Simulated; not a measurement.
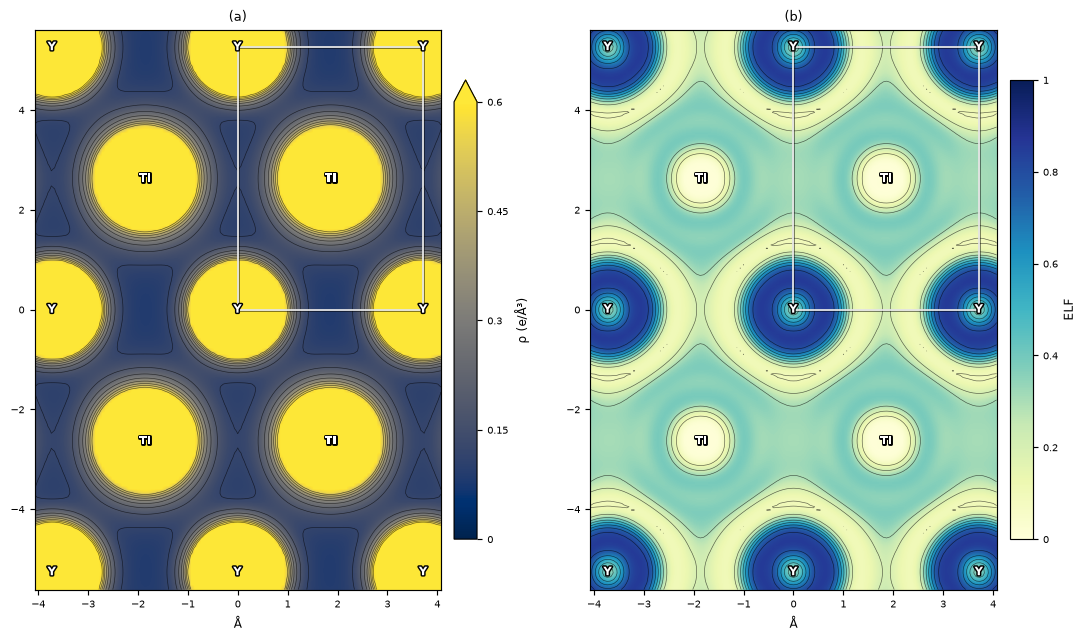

YTl. (a) valence pseudo-density; (b) electron localisation function on the (101) plane of the conventional cell.

Space group Pm-3m; changed on purpose from its base cell (volume × 1.02, shape and atoms relaxed).

Computed with an electronic-structure code, DFT LDA, scalar-relativistic, plane waves, PAW.

In a PAW calculation such maps are meaningful between the atoms, not at the nuclei.

```
CELL_PARAMETERS angstrom
3.72081 0.00000 0.00000
0.00000 3.72081 0.00000
0.00000 0.00000 3.72081
ATOMIC_POSITIONS crystal
Y 0.50000 0.50000 0.50000
Tl 0.00000 0.00000 0.00000
```

Question: Describe what can be read from this map.

Answer: The plane passes through Y and Tl nuclei. Y–Tl (3.22 Å): ρ at the midpoint is about 0.16 e/Å³; the ELF is about 0.25 at the midpoint and 0.10 at its lowest between the atoms; no shared electron pair shows on this line. Between the atoms the lowest density in this plane is 0.09 e/Å³. The features right at Y lie inside the PAW spheres, where the map follows smoothed inner orbitals and isn't to be read closely.

Run time: the LDA single point behind this (2 atoms in its input) took 4.1 s on one thread of Arm Neoverse V2, with a peak memory of 0.34 GiB. Command: `dft run input.yaml --threads 1 --pin off --max-ram 3072MiB --backend cpu --events-out ev --progress --plain --runs-dir out`. The host was shared with other jobs. The program was a development build.
